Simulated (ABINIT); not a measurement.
**BeS (F-43m): G0W0 with ABINIT, start to end**

Aim: the G0W0 gap of BeS (F-43m) on PBE, step by step.

Calculated with ABINIT 10.8.3; PBE and many-body steps on it, plane waves.

The database entry behind the starting cell differs from later determinations by our own check (0.1 to 0.3 % short, probably kX units), so it need not match the best structure at ambient conditions.

## Step 1: Set-up

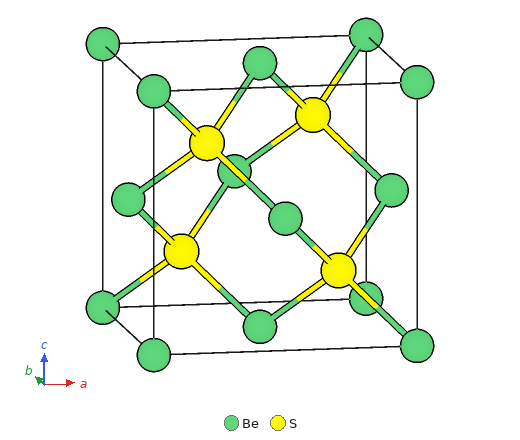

The starting structure, seen slightly off an axis (beryllium green, sulfur yellow). This picture shows the conventional cell, with its axes. Bonds to atoms that aren't drawn are left out. Some periodic images of atoms are drawn too.

The cell and positions come from the Crystallography Open Database and are kept as given unless a step says otherwise.

## Step 2: Ground state

This step: ABINIT 10.8.3; DFT, PBE, plane waves, norm-conserving pseudopotentials.

The ground-state density comes first.

The input, run.abi:

```
acell 3*1.0 Angstrom
rprim 
  0.000000000000 2.425000000000 2.425000000000
  2.425000000000 -0.000000000000 2.425000000000
  2.425000000000 2.425000000000 -0.000000000000
ntypat 2
znucl 4 16
natom 2
typat 1 2
xred 
  0.000000000000 0.000000000000 0.000000000000
  0.250000000000 0.250000000000 0.250000000000
pp_dirpath "pseudos"
pseudos "Be.upf, S.upf"
ecut 38
ngkpt 8 8 8
nshiftk 1
shiftk 0 0 0
kptopt 1
chksymbreak 0
nband 10
occopt 1
tolvrs 1e-10
nstep 60
prtwf 0
optforces 0
optstress 0
indata_prefix "in"
outdata_prefix "out"
tmpdata_prefix "tmp"
```

Started as:

```sh
> OMP_NUM_THREADS=1 mpirun -n 4 abinit run.abi > log
```

Numbers of over 12 decimals in the logs are rounded to 6 here.

Output:

```text
.Version 10.8.3 of ABINIT. v10.8.2 released Aug 2026.

 Symmetries : space group F-4 3 m (#216); Bravais cF (face-center cubic)
================================================================================
 Values of the parameters that define the memory need of the present run
     intxc =       0    ionmov =       0      iscf =       7    lmnmax =       6
     lnmax =       6     mgfft =      36  mpssoang =       3    mqgrid =    3001
     natom =       2  nloc_mem =       1    nspden =       1   nspinor =       1
    nsppol =       1      nsym =      24    n1xccc =    2501    ntypat =       2
    occopt =       1   xclevel =       2
-    mband =          10        mffmem =           1         mkmem =           8
       mpw =        2180          nfft =       46656          nkpt =          29
================================================================================
  Rough estimation (10% accuracy) of disk space for files :
================================================================================

--------------------------------------------------------------------------------
------------- Echo of variables that govern the present computation ------------
--------------------------------------------------------------------------------
 -outvars: echo values of preprocessed input variables --------
            acell      1.8897261259E+00  1.8897261259E+00  1.8897261259E+00 Bohr

      chksymbreak           0
             ecut      3.80000000E+01 Hartree
-          fftalg         312

              ixc     -101130
              kpt      0.00000000E+00  0.00000000E+00  0.00000000E+00
                       1.25000000E-01  0.00000000E+00  0.00000000E+00
                       2.50000000E-01  0.00000000E+00  0.00000000E+00
                       3.75000000E-01  0.00000000E+00  0.00000000E+00
                       5.00000000E-01  0.00000000E+00  0.00000000E+00
                       1.25000000E-01  1.25000000E-01  0.00000000E+00
                       2.50000000E-01  1.25000000E-01  0.00000000E+00
                       3.75000000E-01  1.25000000E-01  0.00000000E+00
                       5.00000000E-01  1.25000000E-01  0.00000000E+00
   [... 18 further rows ...]
                      -3.75000000E-01  5.00000000E-01  1.25000000E-01
                      -2.50000000E-01  5.00000000E-01  2.50000000E-01
         kptrlatt        8    0    0      0    8    0      0    0    8
          kptrlen      5.18460405E+01
P           mkmem           8
            natom           2
            nband          10
            ngfft          36      36      36
             nkpt          29
            nstep          60
             nsym          24
           ntypat           2
              occ      2.000000  2.000000  2.000000  2.000000  2.000000  0.000000
                       0.000000  0.000000  0.000000  0.000000
        optforces           0
        optstress           0
            prtwf           0
            rprim      0.0000000000E+00  2.4250000000E+00  2.4250000000E+00
[...]
spgroup         216

           tolvrs      1.00000000E-10

             xred      0.0000000000E+00  0.0000000000E+00  0.0000000000E+00
[...]
znucl        4.00000   16.00000

================================================================================

 chkinp: Checking input parameters for consistency.

================================================================================
== DATASET  1 ==================================================================
-   mpi_nproc: 4, omp_nthreads: 1 (-1 if OMP is not activated)

--- !DatasetInfo
iteration_state: {dtset: 1, }
dimensions: {natom: 2, nkpt: 29, mband: 10, nsppol: 1, nspinor: 1, nspden: 1, mpw: 2180, }
cutoff_energies: {ecut:  38.0, pawecutdg:  -1.0, }
electrons: {nelect:   1.00000000E+01, charge:   0.00000000E+00, occopt:   1.00000000E+00, tsmear:   1.00000000E-02, }

 Real(R)+Recip(G) space primitive vectors, cartesian coordinates (Bohr,Bohr^-1):
 R(1)=  0.0000000  4.5825859  4.5825859  G(1)= -0.1091087  0.1091087  0.1091087
 R(2)=  4.5825859  0.0000000  4.5825859  G(2)=  0.1091087 -0.1091087  0.1091087
 R(3)=  4.5825859  4.5825859  0.0000000  G(3)=  0.1091087  0.1091087 -0.1091087
 Unit cell volume ucvol=  1.9246946E+02 bohr^3
 Angles (23,13,12)=  6.00000000E+01  6.00000000E+01  6.00000000E+01 degrees

 getcut: wavevector=  0.0000  0.0000  0.0000  ngfft=  36  36  36
         ecut(hartree)=     38.000   => boxcut(ratio)=   2.00180

--- Pseudopotential description ------------------------------------------------
- Be Generated using ONCVPSP code by D. R. Hamann
-  4.00000   4.00000  171031                  znucl, zion, pspdat
12 -101130 1 -1 1358                          pspcod,pspxc,lmax,lloc,mmax
     nproj     2     2     0
  pspatm : epsatm=    3.09777737
         --- l  ekb(1:nproj) -->
[...]
pspatm: atomic psp has been read  and splines computed

- S Generated using ONCVPSP code by D. R. Hamann
- 16.00000   6.00000  171031                  znucl, zion, pspdat
12 -101130 2 -1 1146                          pspcod,pspxc,lmax,lloc,mmax
     nproj     2     2     2
  pspatm : epsatm=    9.01821529
         --- l  ekb(1:nproj) -->
[...]
2   -3.547662   -0.986524
 pspatm: atomic psp has been read  and splines computed

   1.21159927E+02                                ecore*ucvol(ha*bohr**3)
--------------------------------------------------------------------------------

_setup2: Arith. and geom. avg. npw (full set) are    2154.486    2154.466

================================================================================

--- !BeginCycle
iteration_state: {dtset: 1, }
solver: {iscf: 7, nstep: 60, nline: 4, wfoptalg: 0, }
tolerances: {tolvrs: 1.00E-10, }

     iter   Etot(hartree)      deltaE(h)  residm     vres2
 ETOT  1  -25.055133766643    -2.506E+01 4.948E-02 1.829E+01
 ETOT  2  -25.069651560387    -1.452E-02 2.589E-03 1.810E+00
 ETOT  3  -25.069909014590    -2.575E-04 5.272E-04 7.820E-02
 ETOT  4  -25.069917782219    -8.768E-06 2.410E-04 1.248E-03
 ETOT  5  -25.069917860778    -7.856E-08 1.100E-04 4.469E-05
 ETOT  6  -25.069917862703    -1.925E-09 7.436E-05 8.136E-07
 ETOT  7  -25.069917862734    -3.064E-11 9.569E-05 5.788E-09
 ETOT  8  -25.069917862733     1.918E-13 6.185E-05 1.885E-10
 ETOT  9  -25.069917862735    -1.499E-12 7.665E-05 7.981E-12

 At SCF step    9       vres2   =  7.98E-12 < tolvrs=  1.00E-10 =>converged.

--- !ResultsGS
iteration_state: {dtset: 1, }
comment   : Summary of ground state results
lattice_vectors:
- [  0.0000000,   4.5825859,   4.5825859, ]
- [  4.5825859,  -0.0000000,   4.5825859, ]
- [  4.5825859,   4.5825859,  -0.0000000, ]
lattice_lengths: [   6.48076,    6.48076,    6.48076, ]
lattice_angles: [ 60.000,  60.000,  60.000, ] # degrees, (23, 13, 12)
lattice_volume:   1.9246946E+02
convergence: {deltae: -1.499E-12, res2:  7.981E-12, residm:  7.665E-05, diffor:  0.000E+00, }
etotal    :  -2.50699179E+01
entropy   :   0.00000000E+00
fermie    :   1.40452550E-01
cartesian_stress_tensor: null
pressure_GPa: null
xred      :
- [  0.0000E+00,   0.0000E+00,   0.0000E+00, Be]
- [  2.5000E-01,   2.5000E-01,   2.5000E-01,  S]
cartesian_forces: null
force_length_stats: {min: null, max: null, mean: null, }

 Integrated electronic density in atomic spheres:
 ------------------------------------------------
 Atom  Sphere_radius  Integrated_density
    1        2.00000          3.18984406
    2        2.00000          4.04088644
================================================================================

 ----iterations are completed or convergence reached----

 Mean square residual over all n,k,spin=   36.626E-08; max=  76.654E-06
 reduced coordinates (array xred) for    2 atoms
       0.000000000000      0.000000000000      0.000000000000
       0.250000000000      0.250000000000      0.250000000000
 rms dE/dt=  0.0000E+00; max dE/dt=  0.0000E+00; dE/dt below (all hartree)
    1       0.000000000000      0.000000000000      0.000000000000
    2       0.000000000000      0.000000000000      0.000000000000

 cartesian coordinates (angstrom) at end:
    1      0.000000     0.000000     0.000000
    2      1.212500     1.212500     1.212500
 length scales=  1.889726125908  1.889726125908  1.889726125908 bohr
              =  1.000000000000  1.000000000000  1.000000000000 angstroms
 prteigrs : about to open file out_EIG
 Fermi (or HOMO) energy (hartree) =   0.14045   Average Vxc (hartree)=  -0.36590
 Eigenvalues (hartree) for nkpt=  29  k points:
 kpt#   1, nband= 10, wtk=  0.00195, kpt=  0.0000  0.0000  0.0000 (reduced coord)
  -3.49631   -0.36259    0.14045    0.14045    0.14045    0.34860    0.34860    0.34860
   0.35691    0.60540
 prteigrs : prtvol=0 or 1, do not print more k-points.

--- !EnergyTerms
iteration_state     : {dtset: 1, }
comment             : Components of total free energy in Hartree
kinetic             :  1.25773700079123E+01
hartree             :  3.78764935373893E+00
xc                  : -5.64138539611627E+00
Ewald energy        : -1.51064138871186E+01
psp_core            :  6.29502088146515E-01
local_psp           : -1.39704399532395E+01
non_local_psp       : -7.34620007605826E+00
total_energy        : -2.50699178627349E+01
total_energy_eV     : -6.82187218117897E+02
band_energy         : -7.38339146156880E+00

== END DATASET(S) ==============================================================
================================================================================

 -outvars: echo values of variables after computation  --------
           etotal     -2.5069917863E+01
            nband          10
             nkpt          29
          spgroup         216
 [... the other variables as echoed above ...]

 Calculation completed.
```

Elapsed: 6.9 s, on 4 MPI ranks of Arm Neoverse V1, shared host; peak memory 0.29 GiB; 27 s of CPU time.

Numbers from this step:

| Property | Result |
| --- | --- |
| total energy | -682.1872 eV |
| gap | 3.114 eV |
| k of the valence top | 0, 0, 0 |
| k of the conduction bottom | 0.5, 0.5, 0 |
| least direct gap | 5.664 eV |

The gap is indirect, with the least direct gap 2.55 eV higher.

## Step 3: Bands along the symmetry lines

Levels along a band path, at the cheap level, show where the edges lie and whether the meshes to come will hold them.

The input, run.abi:

```
acell 3*1.0 Angstrom
rprim 
  0.000000000000 2.425000000000 2.425000000000
  2.425000000000 -0.000000000000 2.425000000000
  2.425000000000 2.425000000000 -0.000000000000
ntypat 2
znucl 4 16
natom 2
typat 1 2
xred 
  0.000000000000 0.000000000000 0.000000000000
  0.250000000000 0.250000000000 0.250000000000
pp_dirpath "pseudos"
pseudos "Be.upf, S.upf"
ecut 38
iscf -2
irdden 1
kptopt 0
nkpt 50
kpt 
  0.00000000 0.00000000 0.00000000
  -0.06250000 -0.06250000 0.00000000
  -0.12500000 -0.12500000 0.00000000
  -0.18750000 -0.18750000 0.00000000
  -0.25000000 -0.25000000 0.00000000
  -0.31250000 -0.31250000 0.00000000
  -0.37500000 -0.37500000 0.00000000
  -0.43750000 -0.43750000 0.00000000
  -0.50000000 -0.50000000 0.00000000
  -0.48437500 -0.48437500 0.03125000
  -0.46875000 -0.46875000 0.06250000
  -0.45312500 -0.45312500 0.09375000
  -0.43750000 -0.43750000 0.12500000
  -0.42187500 -0.42187500 0.15625000
  -0.40625000 -0.40625000 0.18750000
  -0.39062500 -0.39062500 0.21875000
  -0.37500000 -0.37500000 0.25000000
  -0.37500000 0.00000000 0.37500000
  -0.32812500 0.00000000 0.32812500
  -0.28125000 0.00000000 0.28125000
  -0.23437500 0.00000000 0.23437500
  -0.18750000 0.00000000 0.18750000
  -0.14062500 0.00000000 0.14062500
  -0.09375000 0.00000000 0.09375000
  -0.04687500 0.00000000 0.04687500
  0.00000000 0.00000000 0.00000000
  0.00000000 0.00000000 0.06250000
  0.00000000 0.00000000 0.12500000
  0.00000000 0.00000000 0.18750000
  0.00000000 0.00000000 0.25000000
  0.00000000 0.00000000 0.31250000
  0.00000000 0.00000000 0.37500000
  0.00000000 0.00000000 0.43750000
  -0.00000000 -0.00000000 0.50000000
  -0.06250000 -0.03125000 0.46875000
  -0.12500000 -0.06250000 0.43750000
  -0.18750000 -0.09375000 0.40625000
  -0.25000000 -0.12500000 0.37500000
  -0.31250000 -0.15625000 0.34375000
  -0.37500000 -0.18750000 0.31250000
  -0.43750000 -0.21875000 0.28125000
  -0.50000000 -0.25000000 0.25000000
  -0.50000000 -0.28125000 0.21875000
  -0.50000000 -0.31250000 0.18750000
  -0.50000000 -0.34375000 0.15625000
  -0.50000000 -0.37500000 0.12500000
  -0.50000000 -0.40625000 0.09375000
  -0.50000000 -0.43750000 0.06250000
  -0.50000000 -0.46875000 0.03125000
  -0.50000000 -0.50000000 0.00000000
istwfk *1
nband 12
nbdbuf 2
tolwfr 1e-08
nstep 40
prtwf 0
prtvol 0
indata_prefix "in"
outdata_prefix "out"
tmpdata_prefix "tmp"
```

Output:

```text
.Version 10.8.3 of ABINIT. v10.8.2 released Aug 2026.

 Symmetries : space group F-4 3 m (#216); Bravais cF (face-center cubic)
[... echo of the input left out ...]
== DATASET  1 ==================================================================
-   mpi_nproc: 4, omp_nthreads: 1 (-1 if OMP is not activated)

--- !DatasetInfo
iteration_state: {dtset: 1, }
dimensions: {natom: 2, nkpt: 50, mband: 12, nsppol: 1, nspinor: 1, nspden: 1, mpw: 2180, }
cutoff_energies: {ecut:  38.0, pawecutdg:  -1.0, }
electrons: {nelect:   1.00000000E+01, charge:   0.00000000E+00, occopt:   1.00000000E+00, tsmear:   1.00000000E-02, }

 Real(R)+Recip(G) space primitive vectors, cartesian coordinates (Bohr,Bohr^-1):
 R(1)=  0.0000000  4.5825859  4.5825859  G(1)= -0.1091087  0.1091087  0.1091087
 R(2)=  4.5825859  0.0000000  4.5825859  G(2)=  0.1091087 -0.1091087  0.1091087
 R(3)=  4.5825859  4.5825859  0.0000000  G(3)=  0.1091087  0.1091087 -0.1091087
 Unit cell volume ucvol=  1.9246946E+02 bohr^3
 Angles (23,13,12)=  6.00000000E+01  6.00000000E+01  6.00000000E+01 degrees

 getcut: wavevector=  0.0000  0.0000  0.0000  ngfft=  36  36  36
         ecut(hartree)=     38.000   => boxcut(ratio)=   2.00180

--- Pseudopotential description ------------------------------------------------
- Be Generated using ONCVPSP code by D. R. Hamann
-  4.00000   4.00000  171031                  znucl, zion, pspdat
12 -101130 1 -1 1358                          pspcod,pspxc,lmax,lloc,mmax
     nproj     2     2     0
  pspatm : epsatm=    3.09777737
         --- l  ekb(1:nproj) -->
             0   -6.963791   -2.566656
             1   -2.597416   -0.573818
 pspatm: atomic psp has been read  and splines computed

- S Generated using ONCVPSP code by D. R. Hamann
- 16.00000   6.00000  171031                  znucl, zion, pspdat
12 -101130 2 -1 1146                          pspcod,pspxc,lmax,lloc,mmax
     nproj     2     2     2
  pspatm : epsatm=    9.01821529
         --- l  ekb(1:nproj) -->
             0    6.763951    0.574108
[...]
pspatm: atomic psp has been read  and splines computed

--------------------------------------------------------------------------------

================================================================================
 prteigrs : about to open file out_EIG
 Non-SCF case, kpt    1 (  0.00000  0.00000  0.00000), residuals and eigenvalues=
  5.03E-09  3.05E-09  1.37E-09  4.81E-09  6.29E-09  1.76E-09  2.63E-09  4.09E-09
  2.33E-09  4.48E-09  5.33E-09  1.71E-06
 -3.4963E+00 -3.6259E-01  1.4045E-01  1.4045E-01  1.4045E-01  3.4860E-01
  3.4860E-01  3.4860E-01  3.5691E-01  6.0540E-01  6.0540E-01  6.8921E-01
 Non-SCF case, kpt    2 ( -0.06250 -0.06250  0.00000), residuals and eigenvalues=
  2.80E-09  7.91E-09  3.81E-09  9.03E-09  9.62E-09  9.61E-09  3.35E-09  6.05E-09
  1.96E-09  4.30E-09  9.13E-09  4.83E-07
 -3.4963E+00 -3.6040E-01  1.3025E-01  1.3428E-01  1.3428E-01  3.4211E-01
[...]
Non-SCF case, kpt    3 ( -0.12500 -0.12500  0.00000), residuals and eigenvalues=
  7.04E-09  1.85E-09  4.99E-09  3.28E-09  4.45E-09  2.59E-09  2.36E-09  3.84E-09
  2.06E-09  4.54E-09  9.82E-09  1.06E-06
[...]
Non-SCF case, kpt   49 ( -0.50000 -0.46875  0.03125), residuals and eigenvalues=
[...]
Non-SCF case, kpt   50 ( -0.50000 -0.50000  0.00000), residuals and eigenvalues=
[...]
-3.4963E+00 -2.8364E-01 -4.3696E-02  4.3492E-02  4.3492E-02  2.5487E-01
  3.2119E-01  6.0865E-01  6.0865E-01  7.1239E-01  7.2915E-01  7.5343E-01

--- !ResultsGS
iteration_state: {dtset: 1, }
comment   : Summary of ground state results
lattice_vectors:
- [  0.0000000,   4.5825859,   4.5825859, ]
- [  4.5825859,  -0.0000000,   4.5825859, ]
- [  4.5825859,   4.5825859,  -0.0000000, ]
lattice_lengths: [   6.48076,    6.48076,    6.48076, ]
lattice_angles: [ 60.000,  60.000,  60.000, ] # degrees, (23, 13, 12)
lattice_volume:   1.9246946E+02
convergence: {deltae:  0.000E+00, res2:  0.000E+00, residm:  9.989E-09, diffor:  0.000E+00, }
etotal    :  -2.50699179E+01
entropy   :   0.00000000E+00
fermie    :   1.40452550E-01
cartesian_stress_tensor: null
pressure_GPa: null
xred      :
- [  0.0000E+00,   0.0000E+00,   0.0000E+00, Be]
- [  2.5000E-01,   2.5000E-01,   2.5000E-01,  S]
cartesian_forces: null
force_length_stats: {min: null, max: null, mean: null, }

 Integrated electronic density in atomic spheres:
 ------------------------------------------------
 Atom  Sphere_radius  Integrated_density
[...]
================================================================================

 ----iterations are completed or convergence reached----

 Mean square residual over all n,k,spin=   46.529E-10; max=  99.888E-10
 reduced coordinates (array xred) for    2 atoms
       0.000000000000      0.000000000000      0.000000000000
       0.250000000000      0.250000000000      0.250000000000

 cartesian coordinates (angstrom) at end:
[...]
length scales=  1.889726125908  1.889726125908  1.889726125908 bohr
              =  1.000000000000  1.000000000000  1.000000000000 angstroms
 prteigrs : about to open file out_EIG
 Eigenvalues (hartree) for nkpt=  50  k points:
 kpt#   1, nband= 12, wtk=  1.00000, kpt=  0.0000  0.0000  0.0000 (reduced coord)
[...]
kpt#   2, nband= 12, wtk=  1.00000, kpt= -0.0625 -0.0625  0.0000 (reduced coord)
[...]
kpt#   3, nband= 12, wtk=  1.00000, kpt= -0.1250 -0.1250  0.0000 (reduced coord)
[...]
kpt#  49, nband= 12, wtk=  1.00000, kpt= -0.5000 -0.4687  0.0313 (reduced coord)
  -3.49633   -0.28357   -0.04313    0.04219    0.04231    0.25804    0.32376    0.60522
   0.60548    0.70512    0.71640    0.75108
 kpt#  50, nband= 12, wtk=  1.00000, kpt= -0.5000 -0.5000  0.0000 (reduced coord)
  -3.49633   -0.28364   -0.04370    0.04349    0.04349    0.25487    0.32119    0.60865
   0.60865    0.71239    0.72915    0.75343

== END DATASET(S) ==============================================================
================================================================================

 -outvars: echo values of variables after computation  --------
            nband          12
             nkpt          50
          spgroup         216
 [... the other variables as echoed above ...]

 Calculation completed.
```

It took 6.1 s on 4 MPI ranks; peak memory 0.26 GiB; 24 s of CPU time.

This step gave:

```yaml
gap: 3.114 eV
k_of_the_valence_top: 0, 0, 0
k_of_the_conduction_bottom: -0.5, -0.5, 0
least_direct_gap: 5.655 eV
```

The gap is 3.114 eV, as in the run before at this level.

Electronic bands along the path, in eV, zero at the top of the highest filled band; v1 is the highest filled band, c1 the lowest empty one:

```csv
point,v4,v3,v2,v1,c1,c2,c3,c4
Γ,-13.69,0.00,0.00,0.00,5.66,5.66,5.66,5.89
X,-11.54,-5.01,-2.64,-2.64,3.11,4.92,12.74,12.74
U,-11.55,-4.55,-4.09,-2.19,4.36,7.50,10.53,11.34
jump to K,-11.55,-4.55,-4.09,-2.19,4.36,7.50,10.53,11.34
Γ,-13.69,0.00,0.00,0.00,5.66,5.66,5.66,5.89
L,-12.08,-5.78,-1.03,-1.03,5.48,6.55,6.55,11.22
W,-11.49,-4.24,-3.86,-3.34,6.46,8.08,8.44,8.84
X,-11.54,-5.01,-2.64,-2.64,3.11,4.92,12.74,12.74
```

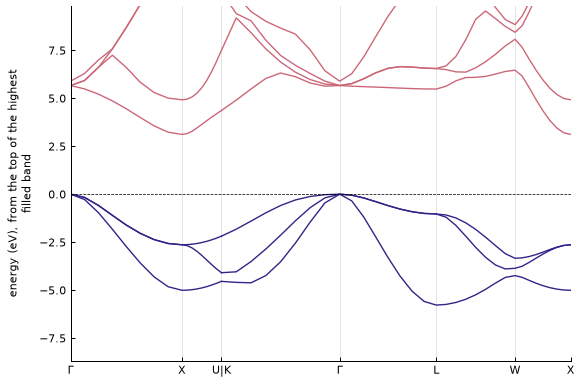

Electronic bands along the path; lines of filled and empty bands in two colours.

(Part 1 of 2 ends here.)

[Paths, hosts, dates, memory and timing lines, banners, echoed tables and standing remarks are left out of the program output.]

[Logs are printed without paths, hosts, clocks, repeated set-up lines and the standing remarks that a program may print on its own settings, such as how far it seeks lower states.]

[Runs of the session that timed out or met a known fault of the program may be left out.]

[Hosts, paths, dates, database ids (printed as entryN), source tags and the programs' standing remarks are cut or masked in the printed files.]

[G0W0 gaps are taken among the corrected bands and points alone; a level outside them can change the order at an edge.]

[Where the unnamed code stands beside ABINIT at settings called matched, ABINIT's density can come from a denser mesh and the files from another edition; pairs whose starting gaps differed by over 0.03 eV were left out, so agreement reads better than it is.]
